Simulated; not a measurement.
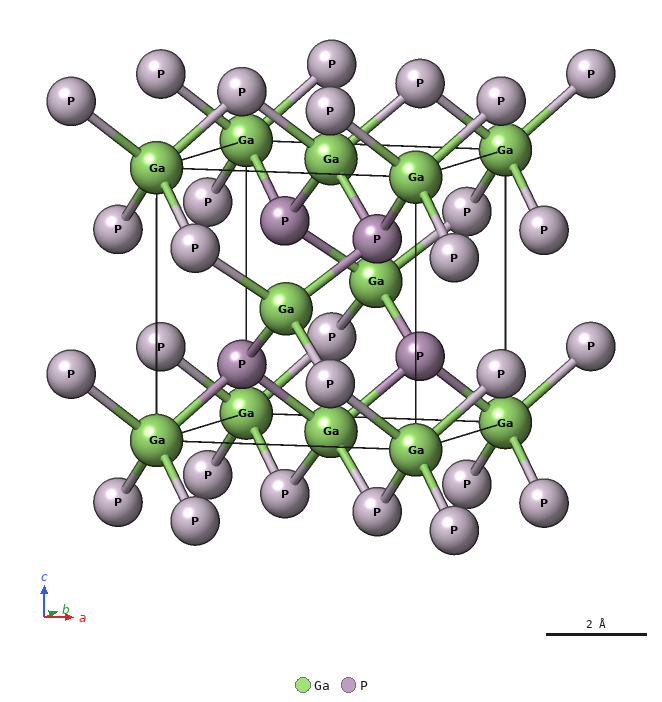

Fig. 1: The structure as given in the input (ball-and-stick view of the cell of the calculation, seen slightly off an axis; neighbours outside the cell are drawn fainter). Near neighbours in the crystal (not all of them lie inside the picture): Ga has 4 P at 2.42 Å; P has 3 Ga at 2.42 Å.

# Single-point calculation, with input and output: Ga₃P₄ (charge −2)

The run: single-point calculation of Ga₃P₄ (defect cell, 7 atoms in the cell, total charge −2). Method and program: DFT, PBE, plane waves, PAW, spin-polarised.

The structure derives from a Materials Project entry.

Input:
```yaml
crystal:
  lattice:
    - [0.0, -5.5051169748, 0.0]
    - [0.0, 0.0, 5.5051169748]
    - [-5.5051169748, 0.0, 0.0]
  atoms:
    - { symbol: Ga, position: [0.5, 0.5, 1.0] }
    - { symbol: Ga, position: [0.0, 0.0, 0.0] }
    - { symbol: Ga, position: [0.5, 0.0, 0.5] }
    - { symbol: P, position: [0.2391306878, 0.2608693122, 0.2608693122], spin: 0.25 }
    - { symbol: P, position: [0.7608693122, 0.2608693122, 0.7391306878], spin: 0.25 }
    - { symbol: P, position: [0.2391306878, 0.7391306878, 0.7391306878], spin: 0.25 }
    - { symbol: P, position: [0.7608693122, 0.7391306878, 0.2608693122], spin: 0.25 }
  host:
    lattice:
      - [0.0, 2.7525584874, 2.7525584874]
      - [2.7525584874, 0.0, 2.7525584874]
      - [2.7525584874, 2.7525584874, 0.0]
    atoms:
      - { symbol: Ga, position: [0.0, 0.0, 0.0] }
      - { symbol: P, position: [0.25, 0.25, 0.25] }
total_charge: -2
basis:
  ecutwfc: 420
  xc_grid: 2
kpoints:
  mp_grid: { grid: [3, 3, 3], shift: [0.5, 0.5, 0.5] }
hamiltonian:
  xc: pbe
scf:
  occupations: { method: gaussian, width: 0.01 }
  mixing: { algorithm: msr1, beta: 0.1 }
output:
  forces: true
  eigenvalues: true
magnetization:
  spin_polarized: true
```

Hardware: 4 threads of Arm Neoverse V1, 24 GiB of memory available, shared host.

Run as:
```bash
dft run input.yaml --threads 4 --pin off --max-ram 8192MiB --backend cpu --events-out ev --progress --plain --runs-dir out
```

The program's output:
```
Engine: dft, aarch64-unknown-linux-gnu
Pseudopotentials: kind: paw
Pseudopotential: Ga, paw, valence charge 13, recommended cutoff 420 eV (normal), Ga.paw
Pseudopotential: P, paw, valence charge 5, recommended cutoff 420 eV (normal), P.paw
Functional definition: PBE
  parameter kappa = 0.804
  parameter beta = 0.06672455060314922
  exchange = pbe_x(kappa = kappa, mu = beta*pi^2/3)
  correlation = pbe_c(beta = beta)
Crystal: 7 atoms, lattice volume = 166.840 Å³
Basis set: ecut = 420 eV, 3239 PW (Γ), exchange–correlation on 80×80×80 points (8 copies of the dense FFT grid, shifted against one another)
Bands: 38, of which v1, the nominal top of the filled ones, is band 31 counted from 1 (30 counted from 0)
Symmetry: 24 space group operations
Space group: P-43m (ITA 215), of the structure as read, at distance tolerance 5.5e-5 Å
Magnetic group: BNS 215.70 (UNI 1572), of the structure as read, at distance tolerance 5.5e-5 Å
k-points: 4 of 27 (time reversal used)
Non-local potential: Ga, projectors of the file, l = 0: 2, l = 1: 2, l = 2: 3, l = 3: 1
Non-local potential: P, projectors of the file, l = 0: 2, l = 1: 2, l = 2: 2
PAW form: soft (Blöchl's): semilocal exchange-correlation on the pseudo side does not see the compensation charge
PAW one-centre angular grid: Ga, 590 points (default); XC on 64 Gauss nodes
PAW one-centre angular grid: P, 110 points (default); XC on 64 Gauss nodes
Initial density: superposition of atomic densities (chi_scale 0.1, normalization cell)
Starting moments: Σ|m| = 1 μB on 4 of 7 sites
Initial wavefunctions: pseudopotential atomic-orbital guess
Functional: x = pbe(κ = 0.804, μ = 0.2195149727645171), c = pbe(β = 0.06672455060314922)
SCF iter   1: F=—  HF=-14370.524079 eV  |F-HF|=—  |Δ(HF+E_count)|=         —  Δρ=6.63e-2 (↑6.44e-2 ↓6.63e-2)  dr2=2.93e1  dr2_m=2.04e-2  M=0.185 μB ∫|m|=0.274 μB  β_m=0.10  ethr=3.10e-3  ⟨swp⟩=7.0  Hψ=1438  notcnv=0
preconditioner: auto → Resta (q_TF=auto, 2.307 Å⁻¹)  ε∞=6.8  [insulator: Δε(μ)=0.105 eV  Ē_g=9.289 eV  σ=0.010 eV  W_gap=0.69  n_scr=32 (ndim 8)  ℏωp=22.5 eV  f_vac=0.000  D(μ)=29.67/eV (n_scr^D=484)  ε∞_Penn≈6.8]
spin=Collinear: Resta preconditioning applied to the charge; magnetization (m = ρ↑ − ρ↓) channel mixes plain (no charge-response kernel on spin).
SCF iter   2: F=—  HF=-14367.278490 eV  |F-HF|=—  |Δ(HF+E_count)|=    3.25e0  Δρ=5.18e-2 (↑5.02e-2 ↓5.18e-2)  dr2=1.94e1  dr2_m=1.64e-2  M=0.185 μB ∫|m|=0.268 μB  β_m=0.10  ethr=3.10e-3  ⟨swp⟩=2.0  Hψ=628  notcnv=0  defer=12
SCF iter   3: F=—  HF=-14361.735333 eV  |F-HF|=—  |Δ(HF+E_count)|=    5.54e0  Δρ=1.19e-2 (↑1.15e-2 ↓1.19e-2)  dr2=1.38e0  dr2_m=6.65e-3  M=0.407 μB ∫|m|=0.445 μB  β_m=0.10  ethr=3.10e-3  ⟨swp⟩=3.8  Hψ=919  notcnv=0  defer=12
SCF iter   4: F=—  HF=-14361.414957 eV  |F-HF|=—  |Δ(HF+E_count)|=   3.20e-1  Δρ=1.10e-2 (↑1.10e-2 ↓1.07e-2)  dr2=3.92e-1  dr2_m=5.59e-3  M=0.407 μB ∫|m|=0.440 μB  β_m=0.10  ethr=2.26e-3  ⟨swp⟩=3.4  Hψ=667  notcnv=0  defer=11
SCF iter   5: F=—  HF=-14360.748844 eV  |F-HF|=—  |Δ(HF+E_count)|=   6.66e-1  Δρ=8.28e-3 (↑8.28e-3 ↓7.37e-3)  dr2=2.14e-1  dr2_m=4.64e-3  M=0.407 μB ∫|m|=0.435 μB  β_m=0.10  ethr=6.42e-4  ⟨swp⟩=3.0  Hψ=709  notcnv=0  defer=11
SCF iter   6: F=—  HF=-14360.996219 eV  |F-HF|=—  |Δ(HF+E_count)|=   2.47e-1  Δρ=3.31e-3 (↑3.31e-3 ↓2.29e-3)  dr2=4.53e-2  dr2_m=3.78e-3  M=0.407 μB ∫|m|=0.433 μB  β_m=0.10  ethr=3.51e-4  ⟨swp⟩=2.0  Hψ=586  notcnv=0  defer=11
SCF iter   7: F=—  HF=-14361.068214 eV  |F-HF|=—  |Δ(HF+E_count)|=   7.20e-2  Δρ=2.76e-3 (↑2.53e-3 ↓2.76e-3)  dr2=1.60e-2  dr2_m=3.04e-3  M=0.407 μB ∫|m|=0.431 μB  β_m=0.10  ethr=7.43e-5  ⟨swp⟩=3.0  Hψ=619  notcnv=0  defer=11
SCF iter   8: F=—  HF=-14360.873731 eV  |F-HF|=—  |Δ(HF+E_count)|=   1.94e-1  Δρ=1.51e-3 (↑1.40e-3 ↓1.51e-3)  dr2=2.77e-3  dr2_m=2.52e-3  M=0.407 μB ∫|m|=0.429 μB  β_m=0.10  ethr=2.62e-5  ⟨swp⟩=3.0  Hψ=614  notcnv=0  defer=11
SCF iter   9: F=—  HF=-14360.821021 eV  |F-HF|=—  |Δ(HF+E_count)|=   5.27e-2  Δρ=1.72e-3 (↑1.72e-3 ↓1.71e-3)  dr2=7.04e-3  dr2_m=2.09e-3  M=0.407 μB ∫|m|=0.428 μB  β_m=0.10  ethr=4.53e-6  ⟨swp⟩=3.2  Hψ=636  notcnv=0  defer=11
SCF iter  10: F=—  HF=-14360.827116 eV  |F-HF|=—  |Δ(HF+E_count)|=   6.10e-3  Δρ=1.10e-3 (↑1.10e-3 ↓1.08e-3)  dr2=3.88e-4  dr2_m=1.73e-3  M=0.407 μB ∫|m|=0.426 μB  β_m=0.10  ethr=4.53e-6  ⟨swp⟩=3.0  Hψ=613  notcnv=0  defer=11
SCF iter  11: F=—  HF=-14360.828745 eV  |F-HF|=—  |Δ(HF+E_count)|=   1.63e-3  Δρ=1.06e-3 (↑1.05e-3 ↓1.06e-3)  dr2=4.35e-4  dr2_m=1.44e-3  M=0.407 μB ∫|m|=0.425 μB  β_m=0.10  ethr=6.37e-7  ⟨swp⟩=2.0  Hψ=613  notcnv=0  defer=11
Mixer restart at iter 11: flushing history
spin-set hold released at iteration 11 (site moments contracting): the magnetisation degrees of freedom join the quasi-Newton model from the next iteration; the mixer history was flushed
SCF iter  12: F=—  HF=-14360.825846 eV  |F-HF|=—  |Δ(HF+E_count)|=   2.90e-3  Δρ=1.04e-3 (↑1.00e-3 ↓1.04e-3)  dr2=7.33e-4  dr2_m=1.20e-3  M=0.407 μB ∫|m|=0.424 μB  β_m=0.32  ethr=6.37e-7  ⟨swp⟩=2.1  Hψ=533  notcnv=0  defer=11
SCF iter  13: F=—  HF=-14360.821797 eV  |F-HF|=—  |Δ(HF+E_count)|=   4.05e-3  Δρ=7.38e-4 (↑6.92e-4 ↓7.38e-4)  dr2=1.28e-3  dr2_m=2.49e-4  M=0.407 μB ∫|m|=0.417 μB  β_m=0.56  ethr=6.37e-7  ⟨swp⟩=2.2  Hψ=637  notcnv=0  defer=11
SCF iter  14: F=—  HF=-14360.821601 eV  |F-HF|=—  |Δ(HF+E_count)|=   1.96e-4  Δρ=8.58e-5 (↑8.58e-5 ↓8.53e-5)  dr2=1.02e-5  dr2_m=8.62e-6  M=0.407 μB ∫|m|=0.414 μB  β_m=0.78  ethr=6.37e-7  ⟨swp⟩=2.1  Hψ=597  notcnv=0  defer=11
SCF iter  15: F=—  HF=-14360.821617 eV  |F-HF|=—  |Δ(HF+E_count)|=   1.60e-5  Δρ=4.14e-5 (↑3.24e-5 ↓4.14e-5)  dr2=2.53e-6  dr2_m=1.55e-6  M=0.407 μB ∫|m|=0.414 μB  β_m=0.89  ethr=1.67e-8  ⟨swp⟩=2.9  Hψ=572  notcnv=0  defer=11
SCF iter  16: F=—  HF=-14360.821623 eV  |F-HF|=—  |Δ(HF+E_count)|=   6.42e-6  Δρ=1.17e-5 (↑1.17e-5 ↓1.03e-5)  dr2=4.12e-7  dr2_m=1.26e-7  M=0.407 μB ∫|m|=0.413 μB  β_m=0.94  ethr=4.15e-9  ⟨swp⟩=2.4  Hψ=537  notcnv=0  defer=11
iter 17 did not close the SCF: its close was put off for a magnetic moment that had not settled (scf_convergence_deferred on its scf_iter line)
SCF iter  17: F=-14360.821624 eV  HF=-14360.821624 eV  |F-HF|=2.03e-8  |Δ(HF+E_count)|=   5.28e-7  Δρ=2.47e-6 (↑2.26e-6 ↓2.47e-6)  dr2=4.71e-8  dr2_m=3.65e-9  M=0.407 μB ∫|m|=0.413 μB  β_m=0.97  ethr=1.64e-10  ⟨swp⟩=11.5  Hψ=1683  notcnv=0
SCF iter  18: F=-14360.821624 eV  HF=-14360.821624 eV  |F-HF|=1.43e-9  |Δ(HF+E_count)|=   3.14e-8  Δρ=4.93e-7 (↑4.89e-7 ↓4.93e-7)  dr2=3.00e-9  dr2_m=3.29e-11  M=0.407 μB ∫|m|=0.413 μB  ethr=7.73e-11  ⟨swp⟩=2.1  Hψ=973  notcnv=0
SCF 1 converged in 18 iterations: F = -14360.821624 eV  dr2 = 3.00e-9
  greatest PAW one-centre occupation: 0.995 electrons in one spin orbital (limit 2), on the Ga atom at site 0 (counted from 0), in its partial waves of l = 2
```

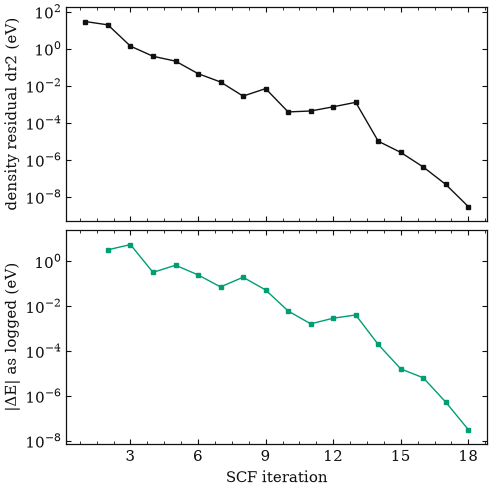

Fig. 2: Convergence of the self-consistent field: density residual dr2 and size of the energy change against the SCF iteration. The residual comes down, with one marked jump up, by a factor of about 2.5, at step 9.

```
SCF converged after 18 iterations
Magnetization: 0.4074 μB (30.7037 up, 30.2963 down)
Absolute magnetization: 0.4136 μB (∫|ρ↑−ρ↓|, with the PAW one-centre terms)
Spin contamination: 0.0004 ħ² per cell (⟨S²⟩ above its minimum at these occupations)
Per-site moments (μB) at R_I (Å): [(0.003510147895754202, 0.998376077157021), (0.0035101478957536994, 0.9983760771570209), (0.0035101478957540555, 0.998376077157021), (0.05776136700170239, 0.9983760771570209), (0.0577613670017025, 0.998376077157021), (0.05776136700170249, 0.998376077157021), (0.05776136700170238, 0.998376077157021)]
Free energy (F): -14360.821624 eV
Harris-Foulkes:  -14360.821624 eV  (|F-HF|=1.43e-9)
Internal energy: -14360.819952 eV  (E = F + TS)
E sigma→0 (E₀):  -14360.820788 eV
Entropy (-TS):   -0.001672 eV (-0.239 meV/atom)
Fermi energy:    5.453985 eV
--- Per-component energies (eV) ---
  E_band       = -265.436174
  E_kinetic    = 639.101299
  E_local      = -7357.363912  (includes V_loc(G=0)·N_el)
  E_nonlocal   = 1413.726296
  E_hartree    = 3367.496668
  E_xc         = -465.677287
  E_vxc        = -432.899102  (∫ρ·V_xc dr)
  E_paw        = -8243.952504  (= ΣΔE_a)
  E_vpaw       = -1262.993935  (= ΣTr[D̂ρ^β])
  E_aug_tail   = -0.000273  (compensation charges beyond the density's cutoff)
  E_ewald      = -3714.150240
  E_smearing   = -0.001672  (= −TS)
  E_closure    = -0.000000  (closes the sum)
  E_deformation_potential = -22.524826  (in the stress; not in F)
  Σ components = -14360.821624   (vs F -14360.821624, Δ=0.00e0)
--- Forces (eV/Å), atoms counted from 1 ---
  atom   1  Ga     0.00000000     0.00000000     0.00000000
  atom   2  Ga     0.00000000    -0.00000000    -0.00000000
  atom   3  Ga     0.00000000    -0.00000000     0.00000000
  atom   4  P      0.02570894    -0.02570894    -0.02570894
  atom   5  P     -0.02570894     0.02570894    -0.02570894
  atom   6  P     -0.02570894    -0.02570894     0.02570894
  atom   7  P      0.02570894     0.02570894     0.02570894
  max |Σ_I F_I| component: 2.57e-16 eV/Å
--- Band table (eV; the first three rows and the last of 8) ---
  k-point 0 ↑: bands = ["-9.5962", "-9.5849", "-9.5849", "-9.5390", "-9.5261", "-9.5261", "-9.4887", "-9.4887", "-9.4799", "-9.4793", "-9.4793", "-9.4592", "-9.4584", "-9.4332", "-9.4332", "-6.3313", "-4.3513", "-4.3513", "-4.0985", "-0.9197", "-0.9197", "1.5630", "2.1059", "2.1059", "2.8323", "2.8836", "3.7190", "3.7190", "4.0535", "5.4540", "5.4540", "7.3296", "7.3296", "7.3948", "8.6160", "8.7397", "8.7397", "10.1757"]
  k-point 1 ↑: bands = ["-9.5946", "-9.5794", "-9.5655", "-9.5555", "-9.5206", "-9.5178", "-9.5027", "-9.5017", "-9.4851", "-9.4816", "-9.4704", "-9.4649", "-9.4500", "-9.4410", "-9.4329", "-5.7071", "-5.3485", "-4.2685", "-4.0698", "-1.0021", "-0.0953", "0.9869", "1.6818", "2.3430", "2.8005", "2.9638", "3.2529", "3.8394", "4.1682", "4.6720", "4.8759", "7.9868", "8.5242", "9.0883", "9.2770", "9.6157", "9.6776", "10.2760"]
  k-point 2 ↑: bands = ["-9.6001", "-9.5731", "-9.5540", "-9.5540", "-9.5288", "-9.5176", "-9.5066", "-9.5066", "-9.5017", "-9.4706", "-9.4674", "-9.4674", "-9.4411", "-9.4404", "-9.4404", "-5.0669", "-5.0669", "-5.0577", "-4.3561", "-0.4161", "-0.4161", "-0.2678", "1.8825", "2.7083", "2.7097", "2.7097", "4.0493", "4.0839", "4.2637", "5.2288", "5.2288", "8.0123", "8.0123", "8.4706", "9.6181", "10.0322", "10.0322", "10.5363"]
  k-point 3 ↓: bands = ["-9.6070", "-9.5518", "-9.5518", "-9.5518", "-9.5251", "-9.5251", "-9.5090", "-9.5090", "-9.5090", "-9.4599", "-9.4599", "-9.4599", "-9.4386", "-9.4386", "-9.4386", "-4.8876", "-4.8876", "-4.8876", "-4.1711", "-1.0676", "-1.0676", "-1.0676", "1.3374", "4.1632", "4.1632", "4.1632", "4.3782", "4.3782", "5.5186", "5.5186", "5.5186", "6.8649", "6.8649", "6.8649", "9.8218", "9.8218", "9.8218", "10.0225"]
```

Key numbers:

- outcome: converged
- electrons treated: 61
- free energy: −14360.8216 eV
- Fermi energy: 5.454 eV
- gap on the k-point mesh: none (metallic)
- net moment of the cell: 0.41 μB
- integrated absolute moment: 0.41 μB
- largest force (length of the vector): 0.045 eV/Å
- wall time: 3.5 s (CPU time 12 s)
- peak memory: 0.43 GiB

Settings chosen away from the usual ones: kpoints.mp_grid.shift set to [0.5, 0.5, 0.5] (from [0.0, 0.0, 0.0]); scf.mixing.algorithm set to msr1; scf.mixing.beta set to 0.1.
